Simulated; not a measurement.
# Quasiparticle gap of AlH3 (R-3c), part 2 of 2

Aim: the quasiparticle gap of AlH3 (R-3c), starting from PBE.

PBE, then G0W0 on it, plane waves, PAW. Known limits of the many-body steps: finite bands, screening cutoff and k mesh; no spin-orbit coupling in G0W0.

So far. Step 2 (Bands along the symmetry lines): Over mesh and path the gap is 2.289 eV, from k = (0.566, 0.000, 0.434) to k = Γ. The least direct gap found is 2.374 eV, at k = Γ. On the 6×6×6 mesh alone the same run gives 2.306 eV, so that mesh misses an edge of PBE: 2.306 − 2.289 = +0.017 eV.

In doubt: masses and optical values from hybrid runs of this build are listed as unsure (in some of the runs), which bears on the screening that GW takes from such a start.

**3. G0W0 on the 4×4×4 mesh**

G0W0 replaces the xc potential by a self-energy built once from the orbitals of the start. Levels are corrected in the window of bands that the input names, at points of the mesh.

This step: G0W0 on PBE, plane waves, PAW.

File input.yaml:

```yaml
crystal:
  lattice:
    - [2.22465, 1.2844022764, 3.9345666667]
    - [-2.22465, 1.2844022764, 3.9345666667]
    - [0.0, -2.5688045527, 3.9345666667]
  atoms:
    - { symbol: Al, position: [0.0, 0.0, 0.0] }
    - { symbol: Al, position: [0.5, 0.5, 0.5] }
    - { symbol: H, position: [0.878, 0.622, 0.25] }
    - { symbol: H, position: [0.25, 0.878, 0.622] }
    - { symbol: H, position: [0.622, 0.25, 0.878] }
    - { symbol: H, position: [0.122, 0.378, 0.75] }
    - { symbol: H, position: [0.75, 0.122, 0.378] }
    - { symbol: H, position: [0.378, 0.75, 0.122] }
kpoints:
  mp_grid: { grid: [4, 4, 4] }
hamiltonian:
  xc: pbe
scf:
  occupations: { method: fixed }
gw:
  n_empty_bands: 433
  ecut_chi: 200.0
  qp_bands: [v2, c2]
  qp_kpoints: band_edges
  screening: { model: contour_deformation }
```

The run is started by

```bash
$ dft run input.yaml --threads 3 --pin off --max-ram 64512MiB --backend cuda --events-out ev --progress --plain --runs-dir out --devices 1 --max-vram 24GiB  # rebuilt from the run's record
```

Numbers of over 12 decimals in the logs are rounded to 6 here.

Output:

```text
GPUs: using 1 of 1 available (devices: 1).
[...]
GPU FFT provider: cuFFT
GPU libraries: cuBLAS 13.8.1, cuFFT 12.4.0, cuSOLVER 12.3.2
Crystal: 8 atoms, lattice volume = 67.454 Å³
Basis set: ecut = 420 eV, 1309 PW (Γ)
Bands: 14, of which v1, the nominal top of the filled ones, is band 6 counted from 1 (5 counted from 0)
Symmetry: 12 space group operations
[...]
k-points: 13 of 64
[...]
GPU buffer pool allocated for 32768 grid points (all kernels)
[...]
SCF iter   1: F=—  HF=-1170.254984 eV  |F-HF|=—  |Δ(HF+E_count)|=         —  Δρ=6.62e-4  dr2=1.24e-4  ethr=1.77e-3  ⟨swp⟩=4.3  Hψ=953  notcnv=0  defer=61
[...]
SCF iter   6: F=-1170.256043 eV  HF=-1170.256043 eV  |F-HF|=5.23e-12  |Δ(HF+E_count)|=   1.57e-9  Δρ=1.35e-7  dr2=7.03e-12  ethr=1.05e-11  ⟨swp⟩=5.7  Hψ=1119  notcnv=0
SCF 1 converged in 6 iterations: F = -1170.256043 eV  dr2 = 7.03e-12
[...]
NSCF: frozen V_eff on 13 k-points, pencils in batches of 32, up to order 56
the band table was solved once the SCF had ended and its energy, with any forces and stress, was formed, with the checks that follow a solve (1058 applications of the Hamiltonian). They found nothing against the state; the energy, forces and stress were not computed again (output.eigenvalues in the input reference)
[...]
NSCF: frozen V_eff on 13 k-points
G₀W₀ screening: q 1/13
[... further progress lines ...]
[...]
SCF converged after 6 iterations
Free energy (F): -1170.256043 eV
[...]
Internal energy: -1170.256043 eV  (E = F + TS)
E sigma→0 (E₀):  -1170.256043 eV
Fermi energy:    1.080463 eV
[...]
--- Band table (eV; the first three rows and the last of 13) ---
  k-point 0: bands = [... 2 lower, -0.6710, -0.6710, 1.0115, 1.0115, 3.3851, 7.0944, 7.0974, 7.0974, ... 4 higher]
  k-point 1: bands = [... 2 lower, -1.0492, -0.7496, 0.3592, 0.5970, 4.4305, 6.2266, 7.1182, 7.5975, ... 4 higher]
  k-point 2: bands = [... 2 lower, -0.6035, -0.6035, -0.2622, -0.2622, 5.1239, 5.1239, 8.7931, 8.7931, ... 4 higher]
  k-point 12: bands = [... 2 lower, -0.1575, -0.1575, -0.1575, -0.1575, 6.0159, 6.0159, 9.5342, 9.5342, ... 4 higher]
--- G₀W₀: contour deformation, 7 samples at zero and on the imaginary axis and 2 off it, 64 q-points, 433 empty bands' worth ---
  eigenvalues of the whole cell's RPA ε∞ on this k-mesh (on a slab, of 1 + 4πα/V) = 4.0879, 4.0879, 4.2934; static W/v taken at q = 0 is 0.240784
  bands read: the sum over 439 bands ends inside a degenerate multiplet in 5 slots, whose members it reads at an even weight; the widest, k=12: bands 439 to 442 (counted from 1) at 1/4 each
  gw.qp_kpoints: band_edges: 11 of 13 stored k-points solved, in 1 pass; an edge of the gap read off the rows below is read off those points alone
    valence top: of the k-points left out ik 7 came nearest to being solved in a further pass, in band 5 (counted from 1, as in the quasiparticle table): it holds the edge there only if its correction is more favourable than any solved in that band by at least 0.473 eV; those differ by 0.084 eV
    conduction bottom: of the k-points left out ik 7 came nearest to being solved in a further pass, in band 7 (counted from 1, as in the quasiparticle table): it holds the edge there only if its correction is more favourable than any solved in that band by at least 1.156 eV; those differ by 0.388 eV
    ik  band        ε_KS         Σx   Σc(E_QP)       V_xc       Z   E_QP_lin       E_QP  E_QP is
     0     5      1.0115   -15.6881     2.1110   -12.1361  0.7729    -0.4565    -0.4295  root
     0     6      1.0115   -15.6881     2.1110   -12.1361  0.7729    -0.4565    -0.4295  root
     0     7      3.3851    -8.1079    -3.5997   -12.4391  0.8040     4.1210     4.1166  root
     0     8      7.0944    -3.5627    -4.1131    -8.0833  0.8119     7.5036     7.5018  root
     1     5      0.3592   -15.7821     2.2825   -12.0647  0.7676    -1.1053    -1.0756  root
     1     6      0.5970   -15.8429     2.2067   -12.2030  0.7699    -0.8644    -0.8362  root
     1     7      4.4305    -7.4412    -3.7445   -11.8464  0.8027     5.0952     5.0912  root
     1     8      6.2266    -5.6891    -4.0517   -10.3318  0.8031     6.8214     6.8176  root
     2     5     -0.2622   -15.9957     2.4539   -12.1113  0.7622    -1.7249    -1.6926  root
     2     6     -0.2622   -15.9957     2.4539   -12.1113  0.7622    -1.7249    -1.6926  root
     2     7      5.1239    -6.0251    -3.8450   -10.4460  0.8076     5.7031     5.6999  root
     2     8      5.1239    -6.0251    -3.8450   -10.4460  0.8076     5.7031     5.6999  root
     3     5     -0.7863   -15.7951     2.6144   -11.7520  0.7560    -2.2516    -2.2151  root
     3     6      1.0805   -15.4198     2.0319   -11.9710  0.7747    -0.3619    -0.3365  root
     3     7      5.4933    -7.9197    -3.9129   -12.5030  0.7939     6.1683     6.1637  root
     3     8      6.9348    -4.0171    -4.0388    -8.4282  0.8101     7.3086     7.3070  root
     4     5     -0.9193   -15.8970     2.6275   -11.8712  0.7545    -2.3527    -2.3176  root
     4     6      0.9258   -15.9018     2.1153   -12.3637  0.7724    -0.5232    -0.4970  root
     4     7      6.6164    -6.3416    -4.1151   -11.0629  0.7957     7.2268     7.2225  root
     4     8      7.1780    -5.3113    -4.2025   -10.0464  0.7983     7.7139     7.7106  root
     6     5     -1.9291   -16.4434     3.1524   -11.8225  0.7392    -3.4473    -3.3976  root
     6     6      1.0584   -15.0370     1.9623   -11.6841  0.7762    -0.3562    -0.3321  root
     6     7      6.7039    -4.7210    -3.9339    -8.9986  0.8077     7.0489     7.0476  root
     6     8      8.5871    -6.6215    -4.5101   -11.7511  0.7723     9.2103     9.2066  root
     8     5      0.0775   -16.0917     2.3757   -12.2825  0.7648    -1.3868    -1.3560  root
     8     6      0.7803   -15.9932     2.1002   -12.4957  0.7718    -0.6423    -0.6170  root
     8     7      6.1653    -6.9564    -4.1438   -11.8089  0.7949     6.8796     6.8739  root
     8     8      6.1837    -5.4402    -3.9301    -9.8640  0.8052     6.6799     6.6774  root
     9     5     -0.5865   -16.0392     2.4951   -12.1486  0.7591    -2.0144    -1.9820  root
     9     6      0.8489   -15.8295     2.1427   -12.2605  0.7718    -0.6042    -0.5774  root
     9     7      5.7813    -5.6866    -3.8712   -10.0485  0.8054     6.2743     6.2719  root
     9     8      7.0695    -5.8988    -4.2380   -10.7622  0.7956     7.6998     7.6950  root
    10     5     -0.4079   -16.0267     2.4246   -12.2177  0.7614    -1.8229    -1.7923  root
    10     6      0.9897   -15.8009     2.0897   -12.2917  0.7730    -0.4556    -0.4298  root
    10     7      6.7716    -5.8123    -4.0326   -10.3419  0.7997     7.2713     7.2685  root
    10     8      7.3066    -5.0249    -4.2734    -9.8632  0.7977     7.8753     7.8714  root
    11     5      0.4258   -15.9961     2.2340   -12.3520  0.7684    -1.0120    -0.9843  root
    11     6      0.4258   -15.9961     2.2340   -12.3520  0.7684    -1.0120    -0.9843  root
    11     7      7.0400    -5.0453    -4.1528    -9.7196  0.8006     7.5647     7.5615  root
    11     8      7.0400    -5.0453    -4.1528    -9.7196  0.8006     7.5647     7.5615  root
    12     5     -0.1575   -16.1161     2.4593   -12.2169  0.7624    -1.6297    -1.5974  root
    12     6     -0.1575   -16.1161     2.4593   -12.2169  0.7624    -1.6297    -1.5974  root
    12     7      6.0159    -5.9774    -4.0585   -10.6609  0.8039     6.6451     6.6409  root
    12     8      6.0159    -5.9774    -4.0585   -10.6609  0.8039     6.6451     6.6409  root
```

Run time: 14 s. Hardware: 1 × NVIDIA H100 80GB HBM3 (shared by 3 runs) with 3 threads of AMD EPYC 7R13 (Zen 3), shared host; peak memory 1.6 GiB.

Numbers from this step:

| Item | Value |
| --- | --- |
| bands summed | 439 |
| RPA ε∞ on this mesh (eigenvalues) | 4.088, 4.088, 4.293 |
| plane waves in the screening matrix | 429 |
| q-points in the mesh | 64 |
| G0W0 gap over the corrected points | 4.449 eV |
| k of the valence top | 0, -0.5, -0.5 |
| k of the conduction bottom | 0, 0, 0 |
| starting gap on the mesh | 2.305 eV |
| Z at the valence top | 0.7762 |
| Z at the conduction bottom | 0.8040 |
| least direct G0W0 gap over the corrected points | 4.546 eV |

Over 11 of 13 irreducible mesh points the G0W0 gap is 4.449 eV, from k = (0.000, -0.500, -0.500) to k = Γ. The PBE gap of this run on the mesh is 2.305 eV. Other states bound it: the two that bound the G0W0 gap lie 2.327 eV apart in PBE, so state for state the correction is 4.449 − 2.327 = +2.122 eV, while gap against gap it is 4.449 − 2.305 = +2.144 eV. The start of this run differs from the step before in mesh (6×6×6 and 4×4×4).

Labels follow the order of the start: v1 is the top filled band, c1 the lowest empty one; levels that stay degenerate share a row, the window can cut a multiplet, doubted levels are not marked in this list, bands outside the window were not corrected, and the list may be a part of the corrected levels. The levels before and after the correction (eV, zero at the valence-band top of each column):

```
           conduction bottom  valence top
Kohn-Sham               2.30         0.00
     G0W0               4.45         0.00
```

```
                      level  occupation  energy (eV)
Kohn-Sham           Γ v2-v1           2       -0.069
Kohn-Sham              Γ c1           0        2.305
Kohn-Sham              Γ c2           0        6.014
Kohn-Sham  (0 -0.5 -0.5) v2           2       -3.010
Kohn-Sham  (0 -0.5 -0.5) v1           2       -0.022
Kohn-Sham  (0 -0.5 -0.5) c1           0        5.623
Kohn-Sham  (0 -0.5 -0.5) c2           0        7.507
     G0W0           Γ v2-v1           2       -0.097
     G0W0              Γ c1           0        4.449
     G0W0              Γ c2           0        7.834
     G0W0  (0 -0.5 -0.5) v2           2       -3.066
     G0W0  (0 -0.5 -0.5) v1           2        0.000
     G0W0  (0 -0.5 -0.5) c1           0        7.380
     G0W0  (0 -0.5 -0.5) c2           0        9.539
```

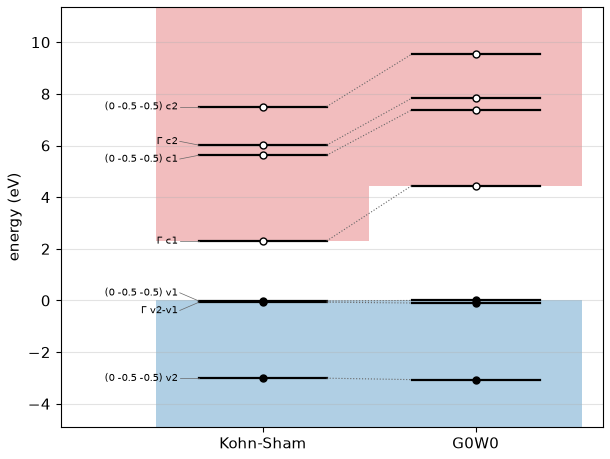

Levels before and after the correction. Shaded: valence and conduction bands. Filled marks are occupied levels, open marks empty ones.

The parts of the quasiparticle energy for the two states that bound the G0W0 gap, in eV on the run's own scale (QP = start + Σx + Σc − Vxc, with Σc at the quasiparticle energy):

```
             edge                        k  band  start       Σx      Σc      Vxc      Z      QP
      valence top  (0.000, -0.500, -0.500)     6  1.058  −15.037   1.962  −11.684  0.776  −0.332
conduction bottom                        Γ     7  3.385   −8.108  −3.600  −12.439  0.804   4.117
```

**4. The runs together**

Each gap is the least one over the points named; times are wall times on shared hosts, not benchmarks. A G0W0 time includes the run's own self-consistent start. Rows marked * are further runs, not shown as steps, whose inputs differ from the G0W0 step on the same start in the columns given; solver thresholds can differ too.

```
    level   mesh       files, cutoff    bands summed, screening                            points  gap (eV)              valence top  conduction bottom  least direct gap (eV)   time
      PBE  6×6×6  soft_2 PAW, 420 eV                          -                     mesh and path     2.289    (0.566, 0.000, 0.434)                  Γ                  2.374    6 s
G0W0@PBE*  4×4×4  soft_2 PAW, 420 eV                159, 100 eV  11 of 13 irreducible mesh points     4.333    (0.000, 0.250, 0.250)                  Γ                  4.422  3.7 s
 G0W0@PBE  4×4×4  soft_2 PAW, 420 eV                439, 200 eV  11 of 13 irreducible mesh points     4.449  (0.000, -0.500, -0.500)                  Γ                  4.546   14 s
G0W0@PBE*  4×4×4  soft_2 PAW, 420 eV  439, 200 eV, plasmon pole  11 of 13 irreducible mesh points     4.435  (0.000, -0.500, -0.500)                  Γ                  4.530   15 s
```

**5. Results**

| Item | Value |
| --- | --- |
| PBE gap over mesh and path | 2.289 eV, from k = (0.566, 0.000, 0.434) to k = Γ |
| G0W0@PBE gap over 11 of 13 irreducible mesh points | 4.449 eV, from k = (0.000, -0.500, -0.500) to k = Γ |
| GW settings | 4×4×4 mesh, 433 empty bands, screening to 200 eV |
| known limits | finite bands, screening cutoff and k mesh; no spin-orbit coupling in G0W0 |

Over 11 of 13 irreducible mesh points the G0W0 gap is 4.449 eV, from k = (0.000, -0.500, -0.500) to k = Γ. The PBE gap of this run on the mesh is 2.305 eV. Other states bound it: the two that bound the G0W0 gap lie 2.327 eV apart in PBE, so state for state the correction is 4.449 − 2.327 = +2.122 eV, while gap against gap it is 4.449 − 2.305 = +2.144 eV. The valence state moves by −0.332 − 1.058 = −1.390 eV and the conduction state by 4.117 − 3.385 = +0.732 eV, on the run's own scale; how far single levels stand from their limit in bands is not shown. Over mesh and path, PBE puts the valence top at k = (0.566, 0.000, 0.434), where no G0W0 correction was computed. The G0W0 gap over the whole zone is therefore not known from this run; at its settings it can only be equal to or under the 4.449 eV found, and no correction is carried over from another point. For the start itself the gap is 2.289 eV over mesh and path and 2.305 eV on the mesh of the G0W0 run, in runs that differ in mesh (6×6×6 and 4×4×4). From 159 bands and 100 eV to 439 bands and 200 eV the gap moves by 4.449 − 4.333 = +0.116 eV; bands and screening cutoff rise together, so their parts are not told apart. The states that bound the gap change along the series, so no limit is drawn and it is not known. With the plasmon pole model in place of the contour deformation model and all else as in the G0W0@PBE row with 439 bands, the gap differs by 4.435 − 4.449 = −0.014 eV. G0W0 on other starts in this series, not shown as steps and not all at these settings: 5.041 eV on HSE06 (4×4×4, soft_2 PAW, 439 bands, 200 eV) and 4.244 eV on LDA (4×4×4, soft_2 PAW, 439 bands, 200 eV). The G0W0 runs are scalar-relativistic. No pair of G0W0 runs that differ in the mesh alone is shown (4×4×4 is a supercell whose nearest images lie 18 Å apart), so the error from the mesh is not known here. G0W0 is shown with one set of atomic data (soft_2 PAW), so the error from the files is not known here.

[Paths, hosts, dates, memory and timing lines, banners, echoed tables and standing remarks are left out of the program output.]

[Logs are printed without paths, hosts, clocks, repeated set-up lines and the standing remarks that a program may print on its own settings, such as how far it seeks lower states.]

[Runs of the session that timed out or met a known fault of the program may be left out.]

[Cells called generated may have been cut or substituted from an entry of the Crystallography Open Database or the Materials Project.]

[Hosts, paths, dates, database ids (printed as entryN), source tags and the programs' standing remarks are cut or masked in the printed files.]

[Where an RPA ε∞ is given, it is that of the G0W0 mesh and is not shown converged in it. Names of k-points follow the symmetry that the program found, which can be lower than the space group named. Band edges on a path are those of the sampled points; other points can move an edge, and change direct to indirect where valleys lie close.]

[Hybrid gaps are those of their k-mesh and are not shown converged in it.]
